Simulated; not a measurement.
# NaSrYWO₆: what the electrons do

Space group F-43m; not relaxed (largest force 0.5 eV/Å); the calculation finds a residual pressure of about −3 GPa at this fixed cell. The cell comes from a database of computed structures, not from a measurement.

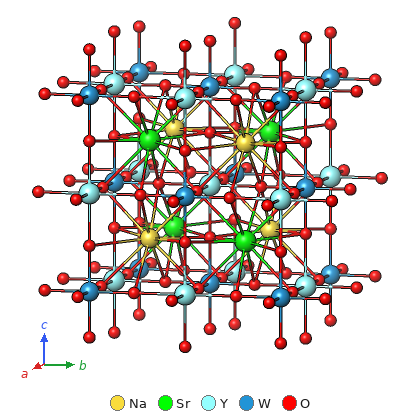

The conventional cell.

The calculation's input:

```
crystal:
  lattice:
    - [0.0, 4.17201834, 4.17201834]
    - [4.17201834, 0.0, 4.17201834]
    - [4.17201834, 4.17201834, 0.0]
  atoms:
    - { symbol: Na, position: [0.25, 0.25, 0.25] }
    - { symbol: Sr, position: [0.75, 0.75, 0.75] }
    - { symbol: "Y", position: [0.5, 0.5, 0.5] }
    - { symbol: W, position: [0.0, 0.0, 0.0] }
    - { symbol: O, position: [0.76666543, 0.23333457, 0.23333457] }
    - { symbol: O, position: [0.23333457, 0.76666543, 0.76666543] }
    - { symbol: O, position: [0.76666543, 0.76666543, 0.23333457] }
    - { symbol: O, position: [0.23333457, 0.23333457, 0.76666543] }
    - { symbol: O, position: [0.23333457, 0.76666543, 0.23333457] }
    - { symbol: O, position: [0.76666543, 0.23333457, 0.76666543] }
basis:
  ecutwfc: 420
  fft_grid_basis: typed
kpoints:
  mp_grid: { grid: [6, 6, 6] }
hamiltonian:
  xc: pbe
  pseudopotentials: { kind: paw }
scf:
  occupations: { method: gaussian, width: 0.05 }
output:
  forces: true
  stress: true
  eigenvalues: true
  bader: true
  write_density: true
  volumetric_format: npy
  elf: true
```

Command:

```sh
dft run input.yaml --threads 2 --pin off --max-ram 4096MiB --backend cpu --events-out ev --progress --plain --runs-dir out
```

The picture shows the conventional cell (a = 8.34 Å, b = 8.34 Å, c = 8.34 Å, α = 90.00°, β = 90.00°, γ = 90.00°).

These are results of an electronic-structure code, DFT PBE, scalar-relativistic, plane waves, PAW, not measurements.

Core electrons are frozen (PAW), so the maps are meaningful between the atoms, not at the nuclei.

## 1. Bonding charge

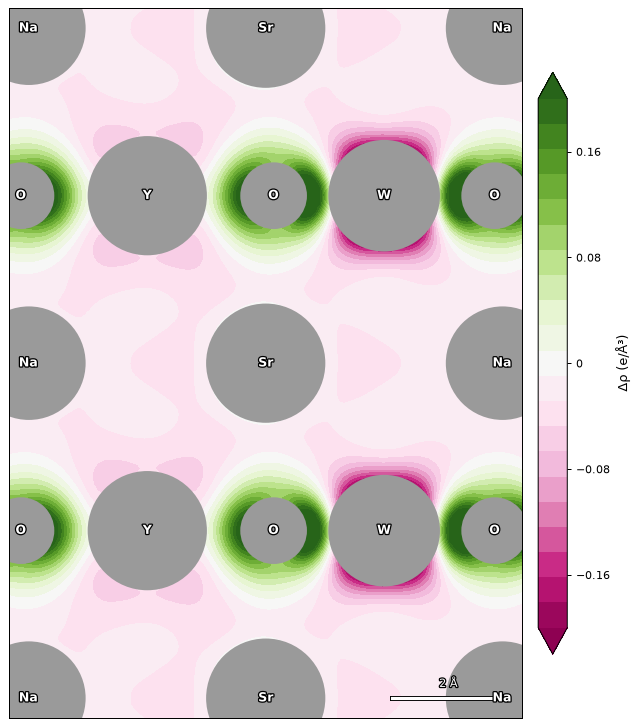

*Bonding charge density, ρ(crystal) − Σ ρ(neutral atoms): a map on the (011) plane of the conventional cell, with grey discs over the atomic cores. Cores are masked to 1.0 Å (Na), 1.0 Å (Sr), 1.0 Å (Y), 1.0 Å (W) and 0.6 Å (O).*

Describe the bonding charge.

O–W (1.95 Å): Δρ is +0.07 e/Å³ at the midpoint (inside or at the edge of a masked core, so read it with care). O–Y (2.23 Å): Δρ is +0.04 e/Å³ at the midpoint (close to a masked core, so read it with care). O–Sr (2.95 Å): Δρ is −0.015 e/Å³ at the midpoint, so little or no bond charge builds up halfway. Over the whole cell, outside the masked cores, the largest gain lies at the edge of the masked core of O, and the largest loss lies at the edge of the masked core of W. The rearranged charge, half the integral of |Δρ|, is about 0.28 e an atom. Bader charges: Na +0.90, Sr +1.64, Y +2.17, W +3.01 and O −1.29 e.

## 2. Doping

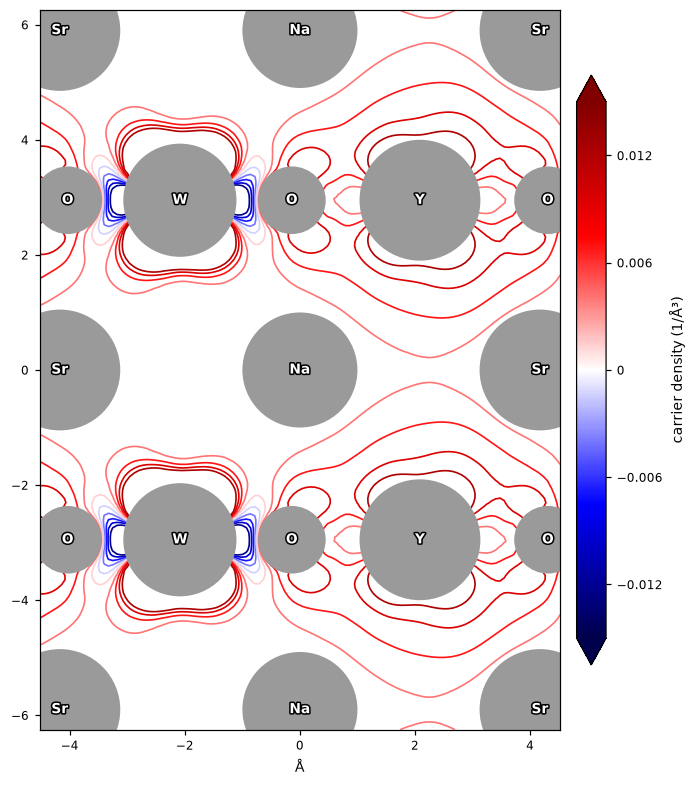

Where the extra electron sits when 0.5 electron is added to the 10-atom cell of the calculation (uniform compensating background, atoms fixed); the change of density for each carrier, counted positive where the carrier is: a map on the (110) plane of the conventional cell, with grey discs over the atomic cores. Cores are masked to 1.0 Å (Na), 1.0 Å (Sr), 1.0 Å (Y), 1.0 Å (W) and 0.6 Å (O).

Describe the change of density.

Summed over atomic cells sized by the Bader volumes, the added electron divides as O about 60 %, W about 15 %, Y about 10 %, Sr about 10 % and Na little; the most favoured element is W, which fills less than 10 % of the volume.
- Over the whole cell, outside the cores, it is densest at the edge of the masked core of W.
- The counter-flow of charge adds up to under 0.1 e for each carrier.
- These are shares of the net change, screening included; the states that take the carrier can be more concentrated.

## 3. Taking out a sublattice

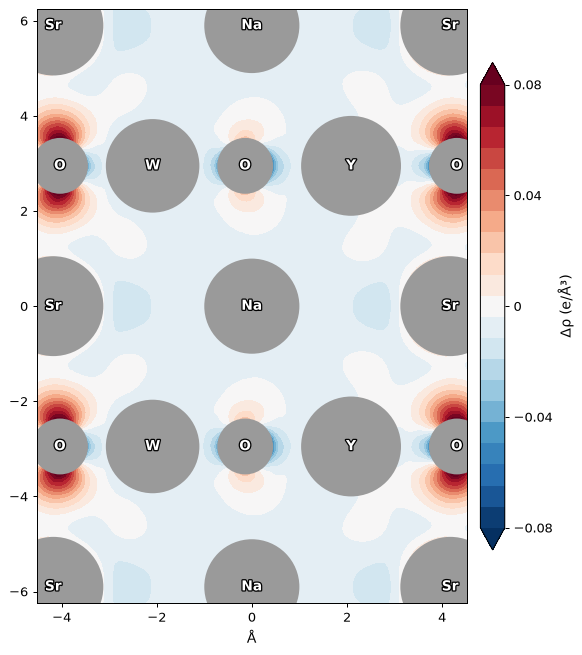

Density of the crystal less the densities of its Sr sublattice and of the rest (Na, Y, W and O), each computed alone with the atoms in place (the rest with spin, the Sr sublattice without): a map on the (110) plane of the conventional cell, with grey discs over the atomic cores. Cores are masked to 1.0 Å (Na), 1.0 Å (Sr), 1.0 Å (Y), 1.0 Å (W) and 0.6 Å (O).

Which way does charge flow, and where does it go?

Over the whole cell, outside the masked cores, the largest gain lies at the edge of the masked core of O, and the largest loss lies at the edge of the masked core of O.
- About 0.6 e is rearranged for each Sr atom.
- By Bader's partition Sr carries +1.64 e, so it gives electrons to the rest.

What is E(crystal) − E(Sr sublattice) − E(rest) for each Sr atom?

E(crystal) − E(Sr sublattice) − E(rest) is −9.4 eV for each Sr atom (negative: bound). The references are the frozen sublattices, not the elements, so this isn't a formation energy. A moment in a sublattice run without spin would make it less negative.

Run times: 69 s (base cell), 68 s (electron), 86 s (the rest) and 3 s (sublattice Sr), on 2 threads of Arm Neoverse N1, on a shared host.
